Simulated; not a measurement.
# Ni_Ca (0) in a 54-atom cell of CaO (Fm-3m)

How does the lattice of CaO (Fm-3m) respond to Ni_Ca at charge 0, and which states lie at the filling edge? The model is a cell of 54 host atoms with 1 Ca taken out and 1 Ni put in.

Method: plane-wave PAW DFT, r2SCAN; relaxation and single points of a defect supercell.

**1. Set-up**

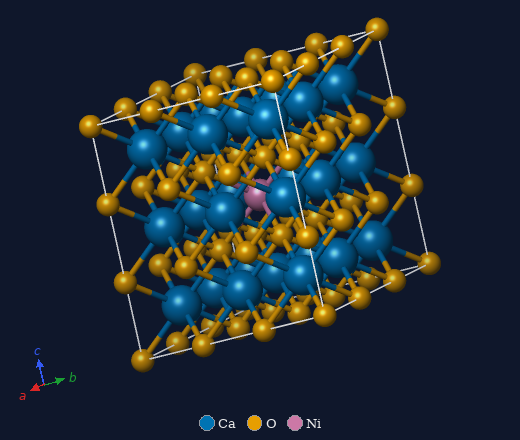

The starting structure, seen slightly off an axis (calcium blue, oxygen orange, nickel pink). Bonds to atoms that aren't drawn are left out. Some periodic images of atoms are drawn too.

The cell holds 54 atoms: 26 Ca, 27 O and 1 Ni. Its edges and angles: a = 10.173 Å, b = 10.173 Å, c = 10.173 Å, α = 60.0°, β = 60.0°, γ = 60.0°. It derives from CaO (space group Fm-3m). Nearest the centre at fractional (0.667, 0.667, 0.333): Ni51 at 0.00 Å, O28 at 2.40 Å, O44 at 2.40 Å, O32 at 2.40 Å, O34 at 2.40 Å, O46 at 2.40 Å, O50 at 2.40 Å, Ca21 at 3.39 Å.

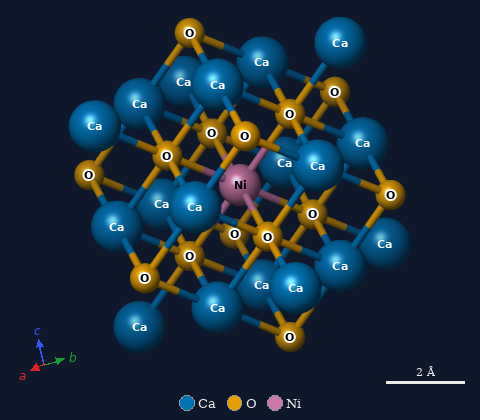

The atoms within 5 Å of the centre.

Screening for the image-charge correction: ε∞ = 3.85, ε0 = 16.67, computed on the host (DFPT, PBEsol, on the r2SCAN cell), and a cell off the functional's own equilibrium shifts the ionic part.

The cell's shortest repeat is 10.2 Å.

**2. Relaxing the atoms, r2SCAN**

Random displacements of about 0.05 Å break the site symmetry at the start, so that the relaxation can reach a distorted minimum if there is one. Forces are taken at one point at (¼, ¼, ¼).

q0.relax/input.yaml reads:

```yaml
crystal:
  lattice:
    - [0.0, 7.19307716, 7.19307716]
    - [7.19307716, 0.0, 7.19307716]
    - [7.19307716, 7.19307716, 0.0]
  atoms:
    - { symbol: Ca, position: [0.0, 0.0, 0.0] }
    - { symbol: O, position: [0.16666667, 0.16666667, 0.16666667] }
    - { symbol: Ca, position: [0.0, 0.0, 0.33333333] }
    - { symbol: O, position: [0.16666667, 0.16666667, 0.5] }
    - { symbol: Ca, position: [0.0, 0.0, 0.66666667] }
    - { symbol: O, position: [0.16666667, 0.16666667, 0.83333333] }
    - { symbol: Ca, position: [0.0, 0.33333333, 0.0] }
    - { symbol: O, position: [0.16666667, 0.5, 0.16666667] }
    - { symbol: Ca, position: [0.0, 0.33333333, 0.33333333] }
    - { symbol: O, position: [0.16666667, 0.5, 0.5] }
    - { symbol: Ca, position: [0.0, 0.33333333, 0.66666667] }
    - { symbol: O, position: [0.16666667, 0.5, 0.83333333] }
    - { symbol: Ca, position: [0.0, 0.66666667, 0.0] }
    - { symbol: O, position: [0.16666667, 0.83333333, 0.16666667] }
    - { symbol: Ca, position: [0.0, 0.66666667, 0.33333333] }
    - { symbol: O, position: [0.16666667, 0.83333333, 0.5] }
    - { symbol: Ca, position: [0.0, 0.66666667, 0.66666667] }
    - { symbol: O, position: [0.16666667, 0.83333333, 0.83333333] }
    - { symbol: Ca, position: [0.33333333, 0.0, 0.0] }
    - { symbol: O, position: [0.5, 0.16666667, 0.16666667] }
    - { symbol: Ca, position: [0.33333333, 0.0, 0.33333333] }
    - { symbol: O, position: [0.5, 0.16666667, 0.5] }
    - { symbol: Ca, position: [0.33333333, 0.0, 0.66666667] }
    - { symbol: O, position: [0.5, 0.16666667, 0.83333333] }
    - { symbol: Ca, position: [0.33333333, 0.33333333, 0.0] }
    - { symbol: O, position: [0.5, 0.5, 0.16666667] }
    - { symbol: Ca, position: [0.33333333, 0.33333333, 0.33333333] }
    - { symbol: O, position: [0.5, 0.5, 0.5] }
    - { symbol: Ca, position: [0.33333333, 0.33333333, 0.66666667] }
    - { symbol: O, position: [0.5, 0.5, 0.83333333] }
    - { symbol: Ca, position: [0.33333333, 0.66666667, 0.0] }
    - { symbol: O, position: [0.5, 0.83333333, 0.16666667] }
    - { symbol: Ca, position: [0.33333333, 0.66666667, 0.33333333] }
    - { symbol: O, position: [0.5, 0.83333333, 0.5] }
    - { symbol: Ca, position: [0.33333333, 0.66666667, 0.66666667] }
    - { symbol: O, position: [0.5, 0.83333333, 0.83333333] }
    - { symbol: Ca, position: [0.66666667, 0.0, 0.0] }
    - { symbol: O, position: [0.83333333, 0.16666667, 0.16666667] }
    - { symbol: Ca, position: [0.66666667, 0.0, 0.33333333] }
    - { symbol: O, position: [0.83333333, 0.16666667, 0.5] }
    - { symbol: Ca, position: [0.66666667, 0.0, 0.66666667] }
    - { symbol: O, position: [0.83333333, 0.16666667, 0.83333333] }
    - { symbol: Ca, position: [0.66666667, 0.33333333, 0.0] }
    - { symbol: O, position: [0.83333333, 0.5, 0.16666667] }
    - { symbol: Ca, position: [0.66666667, 0.33333333, 0.33333333] }
    - { symbol: O, position: [0.83333333, 0.5, 0.5] }
    - { symbol: Ca, position: [0.66666667, 0.33333333, 0.66666667] }
    - { symbol: O, position: [0.83333333, 0.5, 0.83333333] }
    - { symbol: Ca, position: [0.66666667, 0.66666667, 0.0] }
    - { symbol: O, position: [0.83333333, 0.83333333, 0.16666667] }
    - { symbol: Ni, position: [0.66666667, 0.66666667, 0.33333333] }
    - { symbol: O, position: [0.83333333, 0.83333333, 0.5] }
    - { symbol: Ca, position: [0.66666667, 0.66666667, 0.66666667] }
    - { symbol: O, position: [0.83333333, 0.83333333, 0.83333333] }
  host:
    repeats: [3, 3, 3]
    atoms:
      - { symbol: Ca, position: [0.0, 0.0, 0.0] }
      - { symbol: O, position: [0.5, 0.5, 0.5] }
basis:
  ecutwfc: 500
  xc_grid: 2
hamiltonian:
  xc: r2scan
  pseudopotentials: { kind: paw, paw: { folder: soft_1 } }
kpoints:
  mp_grid: { grid: [1, 1, 1], shift: [0.25, 0.25, 0.25] }
scf:
  occupations: { method: fixed }
  max_iter: 80
output:
  forces: true
  charged_corrections:
    epsilon: 3.85
    static_epsilon: 16.67
    defect_position: [0.666667, 0.666667, 0.333333]
relax:
  f_tol: 0.02
  max_steps: 80
  random_displacement: { amplitude: 0.05, seed: 5676 }
checkpoint:
  write: "../q0.relax.run"
  compress: false
  write_wavefunctions: true
  write_every: 100000
```

Command:

```
dft run input.yaml --threads 4 --pin off --max-ram 15073MiB --backend cpu --events-out ev --progress --plain --runs-dir out
```

Numbers of over 12 decimals in the logs are rounded to 6 here.

The program printed:

```text
[... repeated set-up lines and file paths are left out, and long positions are rounded to six places ...]
Engine: dft, aarch64-unknown-linux-gnu
Pseudopotentials: kind: paw
Pseudopotential: Ca, paw, valence charge 10, recommended cutoff 500 eV (meta_gga), soft_1/Ca.paw
Pseudopotential: O, paw, valence charge 6, recommended cutoff 500 eV (meta_gga), soft_1/O.paw
Pseudopotential: Ni, paw, valence charge 18, recommended cutoff 500 eV (meta_gga), soft_1/Ni.paw
Functional definition: r2SCAN
  parameter k0 = 0.174
  parameter k1 = 0.065
  parameter a1 = 4.9479
  exchange = r2scan_x(k0 = k0, k1 = k1, a1 = a1)
  correlation = r2scan_c
Crystal: 54 atoms, lattice volume = 744.345 Å³
Basis set: ecut = 500 eV, 18883 PW (Γ), exchange–correlation on 150×150×150 points (8 copies of the dense FFT grid, shifted against one another)
Bands: 274, of which v1, the nominal top of the filled ones, is band 220 counted from 1 (219 counted from 0)
Symmetry: 1 space group operations
k-points: 1
Non-local potential: Ca, projectors of the file, l = 0: 3, l = 1: 2, l = 2: 2
Non-local potential: O, projectors of the file, l = 0: 2, l = 1: 2, l = 2: 1
Non-local potential: Ni, projectors of the file, l = 0: 3, l = 1: 2, l = 2: 3, l = 3: 1
PAW form: soft (Blöchl's): semilocal exchange-correlation on the pseudo side does not see the compensation charge
PAW frozen core: Ca, regenerated for the run's functional (the file was generated under x = pbe(κ = 0.804, μ = 0.219515), c = pbe(β = 0.066725))
PAW frozen core: O, regenerated for the run's functional (the file was generated under x = pbe(κ = 0.804, μ = 0.219515), c = pbe(β = 0.066725))
PAW frozen core: Ni, regenerated for the run's functional (the file was generated under x = pbe(κ = 0.804, μ = 0.219515), c = pbe(β = 0.066725))
PAW one-centre angular grid: Ca, 302 points (default); XC on 160 Gauss nodes
PAW one-centre angular grid: O, 302 points (default); XC on 160 Gauss nodes
PAW one-centre angular grid: Ni, 590 points (default); XC on 160 Gauss nodes
Initial density: superposition of atomic densities (chi_scale 0.1, normalization cell, long waves kept (reshape's long-wave potential 0.17 eV rms))
Initial wavefunctions: pseudopotential atomic-orbital guess
Functional: x = r2scan, c = r2scan; τ floored in thin density (d = 2e-4 eV/Å³)
SCF iter   1: F=—  HF=-68662.900699 eV  |F-HF|=—  |Δ(HF+E_count)|=         —  Δρ=1.01e-1  dr2=6.54e1  dr2_τ=1.39e0  ethr=3.10e-3  ⟨swp⟩=7.0  Hψ=852  notcnv=0  defer=50
preconditioner: auto → Resta (q_TF=auto, 2.499 Å⁻¹)  ε∞=3.2  [insulator: Δε(μ)=0.029 eV  Ē_g=17.713 eV  n_scr=180 (ndim 8)  ℏωp=26.5 eV  f_vac=0.000  ε∞_Penn≈3.2]
SCF iter   2: F=—  HF=-68662.466073 eV  |F-HF|=—  |Δ(HF+E_count)|=   4.35e-1  Δρ=1.97e-1  dr2=3.12e2  dr2_τ=3.13e0  ethr=3.10e-3  ⟨swp⟩=5.0  Hψ=554  notcnv=0  defer=53  recentre
SCF iter   3: F=—  HF=-68660.887328 eV  |F-HF|=—  |Δ(HF+E_count)|=    1.58e0  Δρ=9.96e-2  dr2=5.59e1  dr2_τ=8.18e-1  ethr=3.10e-3  ⟨swp⟩=5.0  Hψ=709  notcnv=0  defer=49
SCF iter   4: F=—  HF=-68656.670973 eV  |F-HF|=—  |Δ(HF+E_count)|=    4.22e0  Δρ=5.21e-2  dr2=1.80e1  dr2_τ=7.05e-1  ethr=3.10e-3  ⟨swp⟩=3.0  Hψ=523  notcnv=0  defer=50
SCF iter   5: F=—  HF=-68656.178593 eV  |F-HF|=—  |Δ(HF+E_count)|=   4.92e-1  Δρ=3.29e-2  dr2=5.72e0  dr2_τ=3.13e-1  ethr=3.10e-3  ⟨swp⟩=2.0  Hψ=306  notcnv=0  defer=49
SCF iter   6: F=—  HF=-68656.581085 eV  |F-HF|=—  |Δ(HF+E_count)|=   4.02e-1  Δρ=3.29e-2  dr2=2.55e0  dr2_τ=1.53e-1  ethr=1.30e-3  ⟨swp⟩=2.0  Hψ=522  notcnv=0  defer=50
SCF iter   7: F=—  HF=-68656.372876 eV  |F-HF|=—  |Δ(HF+E_count)|=   2.08e-1  Δρ=2.46e-2  dr2=1.37e0  dr2_τ=8.32e-2  ethr=5.79e-4  ⟨swp⟩=2.0  Hψ=300  notcnv=0  defer=52
SCF iter   8: F=—  HF=-68656.711854 eV  |F-HF|=—  |Δ(HF+E_count)|=   3.39e-1  Δρ=3.15e-2  dr2=2.01e0  dr2_τ=1.03e-1  ethr=3.10e-4  ⟨swp⟩=2.0  Hψ=450  notcnv=0  defer=52
SCF iter   9: F=—  HF=-68656.624116 eV  |F-HF|=—  |Δ(HF+E_count)|=   8.77e-2  Δρ=2.85e-2  dr2=1.57e0  dr2_τ=6.18e-2  ethr=3.10e-4  ⟨swp⟩=2.0  Hψ=295  notcnv=0  defer=50
SCF iter  10: F=—  HF=-68656.508881 eV  |F-HF|=—  |Δ(HF+E_count)|=   1.15e-1  Δρ=2.45e-2  dr2=1.11e0  dr2_τ=4.13e-2  ethr=3.10e-4  ⟨swp⟩=2.0  Hψ=449  notcnv=0  defer=51
[...]
SCF iter  74: F=—  HF=-68656.409299 eV  |F-HF|=—  |Δ(HF+E_count)|=   1.13e-3  Δρ=2.14e-2  dr2=8.58e-1  dr2_τ=2.76e-2  ethr=5.12e-6  ⟨swp⟩=1.0  Hψ=228  notcnv=0  defer=46
SCF iter  75: F=—  HF=-68656.403511 eV  |F-HF|=—  |Δ(HF+E_count)|=   5.79e-3  Δρ=1.99e-2  dr2=7.36e-1  dr2_τ=2.38e-2  ethr=5.12e-6  ⟨swp⟩=1.0  Hψ=228  notcnv=0  defer=46
SCF iter  76: F=—  HF=-68656.400218 eV  |F-HF|=—  |Δ(HF+E_count)|=   3.29e-3  Δρ=1.37e-2  dr2=3.48e-1  dr2_τ=1.13e-2  ethr=5.12e-6  ⟨swp⟩=1.0  Hψ=228  notcnv=0  defer=46
SCF iter  77: F=—  HF=-68656.401425 eV  |F-HF|=—  |Δ(HF+E_count)|=   1.21e-3  Δρ=1.83e-2  dr2=6.22e-1  dr2_τ=2.02e-2  ethr=5.12e-6  ⟨swp⟩=2.0  Hψ=229  notcnv=0  defer=46
SCF iter  78: F=—  HF=-68656.411436 eV  |F-HF|=—  |Δ(HF+E_count)|=   1.00e-2  Δρ=2.24e-2  dr2=9.27e-1  dr2_τ=3.01e-2  ethr=5.12e-6  ⟨swp⟩=1.0  Hψ=727  notcnv=0
SCF iter  79: F=—  HF=-68656.405009 eV  |F-HF|=—  |Δ(HF+E_count)|=   6.43e-3  Δρ=2.11e-2  dr2=8.21e-1  dr2_τ=2.53e-2  ethr=5.12e-6  ⟨swp⟩=1.0  Hψ=507  notcnv=0
SCF iter  80: F=—  HF=-68656.401064 eV  |F-HF|=—  |Δ(HF+E_count)|=   3.94e-3  Δρ=1.06e-2  dr2=2.10e-1  dr2_τ=7.37e-3  ethr=5.12e-6  ⟨swp⟩=1.0  Hψ=507  notcnv=0
Error: did not converge after 80 iterations: dr2 = 2.10e-1 (threshold 1.00e-5), under the density mixer `msr1`, which `scf.mixing.algorithm: auto` chose by the deck's other keys (type `scf.mixing.algorithm: msr1` to keep it); [...]
```

The job ended after 95 s (4 threads of Arm Neoverse V1, shared host; peak memory 1.7 GiB).

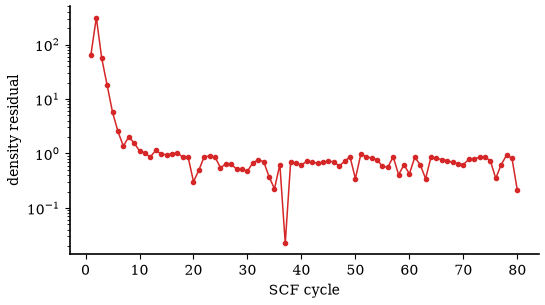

Residual by cycle in this run.

The run stopped without converging, so none of its numbers is a property of the system.

After 80 cycles the residual stands at 0.21, against 0.72 at cycle 41 and a least value of 0.023. The cap of 80 cycles in the input ended the loop.

The program's message: “Error: did not converge after 80 iterations: dr2 = 2.10e-1 (threshold 1.00e-5), under the density mixer `msr1`, which `scf.mixing.algorithm: auto` chose by the deck's other keys (type `scf.mixing.algo …”

(Continued in part 2 of 3.)

[Logs are printed without paths, hosts, clocks, repeated set-up lines and the standing remarks that a program may print on its own settings, such as how far it seeks lower states.]

[Hosts, paths, dates, database ids (printed as entryN), source tags and the programs' standing remarks are cut or masked in the printed files.]

[A defect's name tells the site on which it was built; relaxed atoms can leave that site.]

[For some hosts the program warned that the k-mesh of the response run may be too coarse for force constants and the static dielectric constant; such warnings are not shown here.]
